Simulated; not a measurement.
**AlNi₃: a line through an energy map**

Aim: follow the energy of AlNi3 (Fm-3m, No. 225; 4 atoms in the cell) along one coordinate, volume per atom, with the other held at length along [111] over the lengths across it = 0.886.

Program: an electronic-structure code. Level of theory: DFT PBE, scalar-relativistic, plane waves, PAW. These are calculated values, not measurements.

18 further runs of the same task are left out: 1 for a known fault of the program, 1 that didn't finish, 16 set aside as unsound or not needed.

### Step 1. Starting point

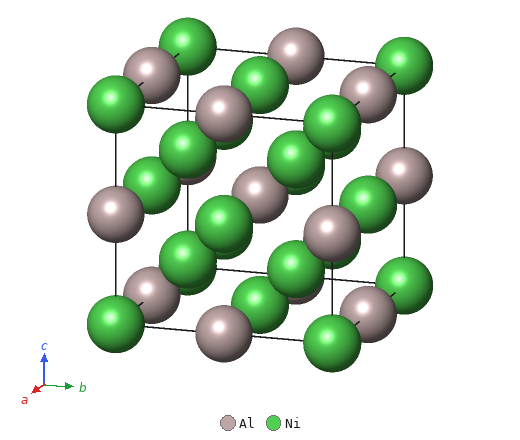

The starting structure, seen slightly off an axis (aluminium light grey, nickel green). Atoms on the faces are drawn again on the opposite ones. The cell drawn here is the conventional one.

Structure file:

```
Al Ni
1.0
     0.00000    2.83589    2.83589
     2.83589    0.00000    2.83589
     2.83589    2.83589    0.00000
Al Ni
1 3
Cartesian
  2.8359 2.8359 2.8359
  1.4179 1.4179 1.4179
  0.0000 0.0000 0.0000
  4.2538 4.2538 4.2538
```

It goes back to an entry of the Materials Project, which need not be the stable form.

It is the result of an earlier relaxation at this level (volume 11.40 Å³/atom; gap on the mesh: none (metal)).

### Step 2. The scan

The energy is mapped over volume and the cell's shape.

First coordinate, volume per atom: 7 values from 10.491 to 12.316 Å³. Second coordinate, length along [111] over the lengths across it, relative to the cubic cell: 7 values from 0.834 to 1.200.

Nothing else is relaxed (fractional coordinates fixed). Energies count from the relaxed crystal. Points are written as (first, second).

### Step 3. Grid point (10.491 Å³, 0.886)

The input, input.yaml:

```yaml
crystal:
  lattice:
    - [-0.2188475643, 2.6531677147, 2.6531677147]
    - [2.6531677147, -0.2188475643, 2.6531677147]
    - [2.6531677147, 2.6531677147, -0.2188475643]
  atoms:
    - { symbol: Al, position: [0.5, 0.5, 0.5] }
    - { symbol: Ni, position: [0.25, 0.25, 0.25] }
    - { symbol: Ni, position: [0.0, 0.0, 0.0] }
    - { symbol: Ni, position: [0.75, 0.75, 0.75] }
basis:
  ecutwfc: 520.0
kpoints:
  mp_grid: { grid: [14, 14, 14] }
hamiltonian:
  xc: pbe
  pseudopotentials: { kind: paw, paw: { folder: soft_1 } }
scf:
  occupations: { method: gaussian, width: 0.15 }
output:
  forces: true
  stress: true
  eigenvalues: true
```

Run with:

```
$ dft run input.yaml --threads 4 --pin off --max-ram 8192MiB --backend cpu --events-out ev --progress --plain --runs-dir out
```

What it wrote:

```text
Warning: RAYON_NUM_THREADS=4 ignored (pool sized by the plan → 4); use --threads N
Engine: dft, aarch64-unknown-linux-gnu
Pseudopotentials: kind: paw
Pseudopotential: Al, paw, valence charge 3, recommended cutoff 420 eV (normal), <dir>
Pseudopotential: Ni, paw, valence charge 18, recommended cutoff 420 eV (normal), <dir>
Functional definition: PBE
  parameter kappa = 0.804
  parameter beta = 0.06672455060314922
  exchange = pbe_x(kappa = kappa, mu = beta*pi^2/3)
  correlation = pbe_c(beta = beta)
Crystal: 4 atoms, lattice volume = 41.964 Å³
Basis set: ecut = 520 eV, 1109 PW (Γ), exchange–correlation on 60×60×60 points (8 copies of the dense FFT grid, shifted against one another)
Bands: 35, of which v1, the nominal top of the filled ones, is band 29 counted from 1 (28 counted from 0)
Symmetry: 12 space group operations
Space group: R-3m (ITA 166), of the structure as read, at distance tolerance 3.5e-5 Å
k-points: 288 of 2744
Non-local potential: Al, projectors of the file, l = 0: 2, l = 1: 2, l = 2: 1
Non-local potential: Ni, projectors of the file, l = 0: 3, l = 1: 2, l = 2: 3, l = 3: 1
PAW form: soft (Blöchl's): semilocal exchange-correlation on the pseudo side does not see the compensation charge
PAW one-centre angular grid: Al, 110 points (default); XC on 64 Gauss nodes
PAW one-centre angular grid: Ni, 590 points (default); XC on 64 Gauss nodes
Initial density: superposition of atomic densities (chi_scale 0.1, normalization cell, long waves kept (reshape's long-wave potential 0.00 eV rms))
Initial wavefunctions: pseudopotential atomic-orbital guess
Functional: x = pbe(κ = 0.804, μ = 0.2195149727645171), c = pbe(β = 0.06672455060314922)
SCF iter   1: F=—  HF=-18057.975354 eV  |F-HF|=—  |Δ(HF+E_count)|=         —  Δρ=6.92e-2  dr2=1.75e0  ethr=3.10e-3  ⟨swp⟩=5.1  Hψ=40809  notcnv=0
preconditioner: auto → Kerker (q_TF=auto, 2.871 Å⁻¹)  [metal: Δε(μ)=0.001 eV  Ē_g=8.220 eV  σ=0.150 eV  W_gap=0.00  n_scr=14 (ndim 8)  ℏωp=32.9 eV  f_vac=0.000  D(μ)=2.12/eV (n_scr^D=14)]
SCF iter   2: F=—  HF=-18057.676848 eV  |F-HF|=—  |Δ(HF+E_count)|=   2.99e-1  Δρ=2.98e-2  dr2=5.18e-1  ethr=3.08e-3  ⟨swp⟩=2.4  Hψ=13929  notcnv=0  defer=392
SCF iter   3: F=—  HF=-18057.518014 eV  |F-HF|=—  |Δ(HF+E_count)|=   1.59e-1  Δρ=1.79e-2  dr2=1.68e-1  ethr=9.08e-4  ⟨swp⟩=2.0  Hψ=12682  notcnv=0  defer=392
SCF iter   4: F=—  HF=-18057.472068 eV  |F-HF|=—  |Δ(HF+E_count)|=   4.59e-2  Δρ=4.83e-3  dr2=7.39e-3  ethr=2.95e-4  ⟨swp⟩=2.0  Hψ=15410  notcnv=0  defer=390
SCF iter   5: F=—  HF=-18057.471264 eV  |F-HF|=—  |Δ(HF+E_count)|=   8.04e-4  Δρ=1.49e-3  dr2=1.17e-3  ethr=1.30e-5  ⟨swp⟩=2.6  Hψ=19315  notcnv=0  defer=370
SCF iter   6: F=—  HF=-18057.470927 eV  |F-HF|=—  |Δ(HF+E_count)|=   3.37e-4  Δρ=3.56e-4  dr2=3.63e-5  ethr=2.05e-6  ⟨swp⟩=2.0  Hψ=13963  notcnv=0  defer=370
SCF iter   7: F=—  HF=-18057.470920 eV  |F-HF|=—  |Δ(HF+E_count)|=   7.07e-6  Δρ=1.72e-4  dr2=4.99e-6  ethr=6.37e-8  ⟨swp⟩=2.0  Hψ=18042  notcnv=0  defer=370
SCF iter   8: F=—  HF=-18057.470921 eV  |F-HF|=—  |Δ(HF+E_count)|=   9.38e-7  Δρ=4.93e-5  dr2=7.88e-7  ethr=8.76e-9  ⟨swp⟩=2.3  Hψ=16953  notcnv=0  defer=370
SCF iter   9: F=-18057.470921 eV  HF=-18057.470921 eV  |F-HF|=2.54e-8  |Δ(HF+E_count)|=   8.01e-8  Δρ=1.01e-5  dr2=3.40e-8  ethr=1.75e-10  ⟨swp⟩=9.0  Hψ=49698  notcnv=0
SCF 1 converged in 9 iterations: F = -18057.470921 eV  dr2 = 3.40e-8
SCF converged after 9 iterations
Free energy (F): -18057.470921 eV
Harris-Foulkes:  -18057.470921 eV  (|F-HF|=2.54e-8)
Internal energy: -18057.441917 eV  (E = F + TS)
E sigma→0 (E₀):  -18057.456419 eV
Entropy (-TS):   -0.029004 eV (-7.251 meV/atom)
Fermi energy:    17.278338 eV
--- Per-component energies (eV) ---
  E_band       = -862.351879
  E_kinetic    = 1056.795633
  E_local      = -9582.300844  (includes V_loc(G=0)·N_el)
  E_nonlocal   = -338.346346
  E_hartree    = 5144.804124
  E_xc         = -381.040474
  E_vxc        = -472.405696  (∫ρ·V_xc dr)
  E_paw        = -5447.851446  (= ΣΔE_a)
  E_vpaw       = -1815.724342  (= ΣTr[D̂ρ^β])
  E_aug_tail   = 0.001285  (compensation charges beyond the density's cutoff)
  E_ewald      = -8509.503848
  E_smearing   = -0.029004  (= −TS)
  E_closure    = -0.000000  (closes the sum)
  Σ components = -18057.470921   (vs F -18057.470921, Δ=0.00e0)
--- Forces (eV/Å), atoms counted from 1 ---
  atom   1  Al     0.00000000     0.00000000     0.00000000
  atom   2  Ni     0.17591602     0.17591602     0.17591602
  atom   3  Ni    -0.00000000    -0.00000000    -0.00000000
  atom   4  Ni    -0.17591602    -0.17591602    -0.17591602
  max |Σ_I F_I| component: 8.33e-17 eV/Å
--- Stress (GPa, compression-positive) ---
       22.494035      18.026362      18.026362
       18.026362      22.494035      18.026362
       18.026362      18.026362      22.494035
  P = ⅓ Tr σ = 22.4940 GPa (224.940 kbar)
--- Band table (eV; the first three rows and the last of 288) ---
  k-point 0: bands = ["-85.8573", "-85.8445", "-85.6054", "-46.4155", "-46.3730", "-46.2434", "-46.2434", "-46.2176", "-46.2176", "-46.0413", "-45.9831", "-45.9831", "6.6824", "13.3383", "13.3383", "13.4312", "13.4312", "13.7151", "14.3744", "14.7563", "14.7563", "16.1446", "16.1446", "16.4376", "16.6374", "16.6374", "16.8056", "16.8056", "22.3172", "22.3172", "23.0582", "23.1209", "23.1209", "23.5650", "26.0076"]
  k-point 1: bands = ["-85.8571", "-85.8447", "-85.6055", "-46.4162", "-46.3724", "-46.2441", "-46.2432", "-46.2179", "-46.2170", "-46.0412", "-45.9831", "-45.9829", "6.7571", "13.2749", "13.3390", "13.4063", "13.5261", "13.7412", "14.3822", "14.7331", "14.7425", "16.1010", "16.1038", "16.3522", "16.6574", "16.6711", "16.7875", "16.8068", "21.4037", "22.1702", "22.6743", "23.3307", "23.6881", "24.0328", "25.8128"]
  k-point 2: bands = ["-85.8565", "-85.8450", "-85.6058", "-46.4181", "-46.3706", "-46.2455", "-46.2427", "-46.2189", "-46.2158", "-46.0411", "-45.9830", "-45.9825", "6.9797", "13.2119", "13.2711", "13.3794", "13.6796", "13.8214", "14.4091", "14.6500", "14.7055", "15.9889", "15.9920", "16.1818", "16.6991", "16.7040", "16.7454", "16.8108", "20.1520", "21.9393", "22.4003", "23.6748", "23.8429", "24.3945", "25.5631"]
  k-point 287: bands = ["-85.8487", "-85.8486", "-85.6101", "-46.4267", "-46.3612", "-46.2473", "-46.2473", "-46.2269", "-46.2269", "-46.0443", "-45.9703", "-45.9703", "10.5184", "11.0245", "13.3992", "13.3992", "13.9227", "14.4915", "14.4915", "14.6298", "14.6298", "15.2600", "15.3980", "15.3980", "16.3651", "16.3651", "16.8664", "16.8664", "17.1576", "21.0011", "21.0011", "21.6633", "21.6633", "22.1200", "24.6969"]
```

Wall time 17 s (4 threads of Arm Neoverse N1, shared host); peak memory 0.66 GiB.

Energy on the map's scale: 182 meV/atom.

### Step 4. The run at (10.795 Å³, 0.886)

Edit input.yaml of step 3 so:

```diff
@@ -2,5 +2,5 @@
   lattice:
-    - [-0.2188475643, 2.6531677147, 2.6531677147]
-    - [2.6531677147, -0.2188475643, 2.6531677147]
-    - [2.6531677147, 2.6531677147, -0.2188475643]
+    - [-0.2209413333, 2.6785512301, 2.6785512301]
+    - [2.6785512301, -0.2209413333, 2.6785512301]
+    - [2.6785512301, 2.6785512301, -0.2209413333]
   atoms:
```

Run with:

```
$ dft run input.yaml --threads 4 --pin off --max-ram 8192MiB --backend cpu --events-out ev --progress --plain --runs-dir out
```

What it wrote:

```text
Warning: RAYON_NUM_THREADS=4 ignored (pool sized by the plan → 4); use --threads N
[... 9 set-up lines as earlier in the session ...]
Crystal: 4 atoms, lattice volume = 43.180 Å³
Basis set: ecut = 520 eV, 1127 PW (Γ), exchange–correlation on 60×60×60 points (8 copies of the dense FFT grid, shifted against one another)
Bands: 35, of which v1, the nominal top of the filled ones, is band 29 counted from 1 (28 counted from 0)
[... 2 set-up lines as earlier in the session ...]
k-points: 288 of 2744
[... 8 set-up lines as earlier in the session ...]
SCF iter   1: F=—  HF=-18058.155720 eV  |F-HF|=—  |Δ(HF+E_count)|=         —  Δρ=7.49e-2  dr2=2.08e0  ethr=3.10e-3  ⟨swp⟩=5.1  Hψ=37963  notcnv=0
preconditioner: auto → Kerker (q_TF=auto, 2.858 Å⁻¹)  [metal: Δε(μ)=0.003 eV  Ē_g=8.037 eV  σ=0.150 eV  W_gap=0.01  n_scr=14 (ndim 8)  ℏωp=32.5 eV  f_vac=0.000  D(μ)=2.18/eV (n_scr^D=14)]
SCF iter   2: F=—  HF=-18057.828849 eV  |F-HF|=—  |Δ(HF+E_count)|=   3.27e-1  Δρ=3.11e-2  dr2=5.76e-1  ethr=3.10e-3  ⟨swp⟩=2.2  Hψ=13841  notcnv=0  defer=394
SCF iter   3: F=—  HF=-18057.663033 eV  |F-HF|=—  |Δ(HF+E_count)|=   1.66e-1  Δρ=1.77e-2  dr2=1.78e-1  ethr=1.01e-3  ⟨swp⟩=2.0  Hψ=11705  notcnv=0  defer=394
SCF iter   4: F=—  HF=-18057.615262 eV  |F-HF|=—  |Δ(HF+E_count)|=   4.78e-2  Δρ=4.95e-3  dr2=8.38e-3  ethr=3.12e-4  ⟨swp⟩=2.0  Hψ=14865  notcnv=0  defer=387
SCF iter   5: F=—  HF=-18057.613826 eV  |F-HF|=—  |Δ(HF+E_count)|=   1.44e-3  Δρ=1.66e-3  dr2=1.28e-3  ethr=1.47e-5  ⟨swp⟩=2.4  Hψ=17066  notcnv=0  defer=370
SCF iter   6: F=—  HF=-18057.613602 eV  |F-HF|=—  |Δ(HF+E_count)|=   2.24e-4  Δρ=3.84e-4  dr2=4.48e-5  ethr=2.24e-6  ⟨swp⟩=2.0  Hψ=13821  notcnv=0  defer=370
SCF iter   7: F=—  HF=-18057.613586 eV  |F-HF|=—  |Δ(HF+E_count)|=   1.59e-5  Δρ=2.00e-4  dr2=9.50e-6  ethr=7.87e-8  ⟨swp⟩=2.0  Hψ=17963  notcnv=0  defer=370
SCF iter   8: F=—  HF=-18057.613586 eV  |F-HF|=—  |Δ(HF+E_count)|=   4.85e-7  Δρ=5.49e-5  dr2=1.00e-6  ethr=1.67e-8  ⟨swp⟩=2.4  Hψ=14760  notcnv=0  defer=370
SCF iter   9: F=-18057.613586 eV  HF=-18057.613586 eV  |F-HF|=3.65e-8  |Δ(HF+E_count)|=   1.25e-7  Δρ=1.15e-5  dr2=4.19e-8  ethr=1.75e-10  ⟨swp⟩=8.4  Hψ=47983  notcnv=0
SCF 1 converged in 9 iterations: F = -18057.613586 eV  dr2 = 4.19e-8
SCF converged after 9 iterations
Free energy (F): -18057.613586 eV
Harris-Foulkes:  -18057.613586 eV  (|F-HF|=3.65e-8)
Internal energy: -18057.583257 eV  (E = F + TS)
E sigma→0 (E₀):  -18057.598421 eV
Entropy (-TS):   -0.030329 eV (-7.582 meV/atom)
Fermi energy:    16.678642 eV
--- Per-component energies (eV) ---
  E_band       = -892.256971
  E_kinetic    = 1054.077942
  E_local      = -9711.842064  (includes V_loc(G=0)·N_el)
  E_nonlocal   = -338.582077
  E_hartree    = 5195.071191
  E_xc         = -379.972869
  E_vxc        = -470.968464  (∫ρ·V_xc dr)
  E_paw        = -5447.473775  (= ΣΔE_a)
  E_vpaw       = -1815.106665  (= ΣTr[D̂ρ^β])
  E_aug_tail   = 0.001217  (compensation charges beyond the density's cutoff)
  E_ewald      = -8428.862821
  E_smearing   = -0.030329  (= −TS)
  E_closure    = -0.000000  (closes the sum)
  Σ components = -18057.613586   (vs F -18057.613586, Δ=0.00e0)
--- Forces (eV/Å), atoms counted from 1 ---
  atom   1  Al     0.00000000     0.00000000     0.00000000
  atom   2  Ni     0.15926270     0.15926270     0.15926270
  atom   3  Ni    -0.00000000    -0.00000000     0.00000000
  atom   4  Ni    -0.15926270    -0.15926270    -0.15926270
  max |Σ_I F_I| component: 5.55e-17 eV/Å
--- Stress (GPa, compression-positive) ---
       15.275201      16.487956      16.487956
       16.487956      15.275201      16.487956
       16.487956      16.487956      15.275201
  P = ⅓ Tr σ = 15.2752 GPa (152.752 kbar)
--- Band table (eV; the first three rows and the last of 288) ---
  k-point 0: bands = ["-86.3979", "-86.3871", "-86.1602", "-46.9453", "-46.9078", "-46.7825", "-46.7825", "-46.7593", "-46.7593", "-46.5973", "-46.5372", "-46.5372", "6.2913", "12.9057", "12.9057", "12.9773", "12.9773", "13.2407", "13.8862", "14.2619", "14.2619", "15.5940", "15.5940", "15.8717", "16.0628", "16.0628", "16.2249", "16.2249", "21.6412", "21.6412", "22.2846", "22.3808", "22.3808", "22.7881", "25.1876"]
  k-point 1: bands = ["-86.3977", "-86.3871", "-86.1603", "-46.9459", "-46.9073", "-46.7831", "-46.7823", "-46.7596", "-46.7588", "-46.5973", "-46.5372", "-46.5370", "6.3644", "12.8379", "12.9017", "12.9541", "13.0752", "13.2677", "13.8936", "14.2392", "14.2487", "15.5522", "15.5544", "15.7898", "16.0820", "16.0949", "16.2076", "16.2260", "20.7130", "21.4870", "21.9280", "22.5977", "22.9129", "23.2927", "24.9998"]
  k-point 2: bands = ["-86.3972", "-86.3874", "-86.1605", "-46.9476", "-46.9057", "-46.7843", "-46.7818", "-46.7605", "-46.7579", "-46.5971", "-46.5371", "-46.5367", "6.5823", "12.7747", "12.8149", "12.9376", "13.2251", "13.3497", "13.9192", "14.1579", "14.2133", "15.4450", "15.4458", "15.6267", "16.1221", "16.1263", "16.1671", "16.2298", "19.4769", "21.2523", "21.6615", "22.9462", "23.0704", "23.6560", "24.7498"]
  k-point 287: bands = ["-86.3907", "-86.3905", "-86.1640", "-46.9551", "-46.8974", "-46.7854", "-46.7854", "-46.7678", "-46.7678", "-46.6001", "-46.5261", "-46.5261", "10.0493", "10.5697", "12.9469", "12.9469", "13.4416", "14.0075", "14.0075", "14.1437", "14.1437", "14.7271", "14.8790", "14.8790", "15.8030", "15.8030", "16.2831", "16.2831", "16.5559", "20.3491", "20.3491", "20.9470", "20.9470", "21.3295", "23.8594"]
```

Wall time 17 s (4 threads of Arm Neoverse N1, shared host); peak memory 0.67 GiB.

Energy on the map's scale: 147 meV/atom.

### Step 5. Grid point (11.099 Å³, 0.886)

Edit input.yaml of step 4 so:

```diff
@@ -2,5 +2,5 @@
   lattice:
-    - [-0.2209413333, 2.6785512301, 2.6785512301]
-    - [2.6785512301, -0.2209413333, 2.6785512301]
-    - [2.6785512301, 2.6785512301, -0.2209413333]
+    - [-0.2229961536, 2.7034625554, 2.7034625554]
+    - [2.7034625554, -0.2229961536, 2.7034625554]
+    - [2.7034625554, 2.7034625554, -0.2229961536]
   atoms:
```

Run with:

```
$ dft run input.yaml --threads 4 --pin off --max-ram 8192MiB --backend cpu --events-out ev --progress --plain --runs-dir out
```

What it wrote:

```text
[... 34 lines left out ...]
SCF 1 converged in 9 iterations: F = -18057.705294 eV  dr2 = 3.14e-8
SCF converged after 9 iterations
Free energy (F): -18057.705294 eV
Harris-Foulkes:  -18057.705294 eV  (|F-HF|=2.93e-8)
Internal energy: -18057.673647 eV  (E = F + TS)
E sigma→0 (E₀):  -18057.689470 eV
Entropy (-TS):   -0.031647 eV (-7.912 meV/atom)
Fermi energy:    16.111533 eV
--- Per-component energies (eV) ---
  E_band       = -920.573546
  E_kinetic    = 1051.547224
  E_local      = -9837.154483  (includes V_loc(G=0)·N_el)
  E_nonlocal   = -338.720612
  E_hartree    = 5244.003363
  E_xc         = -378.949684
  E_vxc        = -469.590190  (∫ρ·V_xc dr)
  E_paw        = -5447.206399  (= ΣΔE_a)
  E_vpaw       = -1814.678161  (= ΣTr[D̂ρ^β])
  E_aug_tail   = 0.001167  (compensation charges beyond the density's cutoff)
  E_ewald      = -8351.194224
  E_smearing   = -0.031647  (= −TS)
  E_closure    = -0.000000  (closes the sum)
  Σ components = -18057.705294   (vs F -18057.705294, Δ=0.00e0)
--- Forces (eV/Å), atoms counted from 1 ---
  atom   1  Al    -0.00000000    -0.00000000     0.00000000
  atom   2  Ni     0.14525138     0.14525138     0.14525138
  atom   3  Ni     0.00000000     0.00000000     0.00000000
  atom   4  Ni    -0.14525138    -0.14525138    -0.14525138
  max |Σ_I F_I| component: 5.55e-17 eV/Å
--- Stress (GPa, compression-positive) ---
        9.042626      15.095053      15.095053
       15.095053       9.042626      15.095053
       15.095053      15.095053       9.042626
  P = ⅓ Tr σ = 9.0426 GPa (90.426 kbar)
--- Band table (eV; the first three rows and the last of 288) ---
  k-point 0: bands = ["-86.9099", "-86.9006", "-86.6850", "-47.4477", "-47.4147", "-47.2932", "-47.2932", "-47.2723", "-47.2723", "-47.1232", "-47.0615", "-47.0615", "5.9237", "12.4944", "12.4944", "12.5472", "12.5472", "12.7916", "13.4235", "13.7933", "13.7933", "15.0725", "15.0725", "15.3360", "15.5189", "15.5189", "15.6753", "15.6753", "21.0022", "21.0022", "21.5486", "21.6802", "21.6802", "22.0528", "24.3966"]
  k-point 1: bands = ["-86.9097", "-86.9007", "-86.6851", "-47.4482", "-47.4142", "-47.2937", "-47.2930", "-47.2726", "-47.2719", "-47.1232", "-47.0615", "-47.0614", "5.9953", "12.4224", "12.4845", "12.5269", "12.6481", "12.8195", "13.4306", "13.7711", "13.7806", "15.0324", "15.0340", "15.2574", "15.5374", "15.5496", "15.6587", "15.6763", "20.0584", "20.8404", "21.2203", "21.9046", "22.1785", "22.5918", "24.2305"]
  k-point 2: bands = ["-86.9092", "-86.9009", "-86.6853", "-47.4497", "-47.4128", "-47.2947", "-47.2925", "-47.2734", "-47.2711", "-47.1230", "-47.0614", "-47.0611", "6.2087", "12.3595", "12.3822", "12.5179", "12.7941", "12.9033", "13.4551", "13.6916", "13.7468", "14.9284", "14.9296", "15.1012", "15.5759", "15.5796", "15.6198", "15.6799", "18.8378", "20.6022", "20.9613", "22.2571", "22.3387", "22.9559", "23.9801"]
  k-point 287: bands = ["-86.9037", "-86.9036", "-86.6882", "-47.4563", "-47.4053", "-47.2953", "-47.2953", "-47.2801", "-47.2801", "-47.1257", "-47.0519", "-47.0519", "9.6064", "10.1412", "12.5183", "12.5183", "12.9859", "13.5483", "13.5483", "13.6830", "13.6830", "14.2231", "14.3870", "14.3870", "15.2707", "15.2707", "15.7310", "15.7310", "15.9871", "19.7331", "19.7331", "20.2699", "20.2699", "20.5814", "23.0677"]
```

Run time: 17 s. Hardware: 4 threads of Arm Neoverse N1, shared host; peak memory 0.68 GiB.

Energy on the map's scale: 124 meV/atom.

(Continued in part 2 of 2.)
